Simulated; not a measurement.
# ScHO₂ seen along its three axes

ScHO₂ (space group Pnma, No. 62), a = 10.209 Å, b = 3.197 Å and c = 4.730 Å. The picture shows the structure after relaxing cell and atoms with PBEsol.

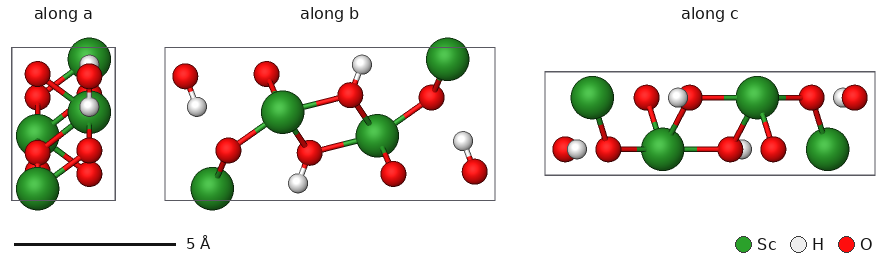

All three outlines are rectangles: b and c (3.20 by 4.73 Å) down a, a and c (10.21 by 4.73 Å) down b and a and b (10.21 by 3.20 Å) down c.

Whether ScHO₂ takes this structure at room conditions isn't tested here.

Run time: 2.9 min on 1 thread of Arm Neoverse V2, shared host (cell relaxation, PBEsol, ScHO2, 16 atoms, k-mesh 3×8×6, cutoff 420 eV).
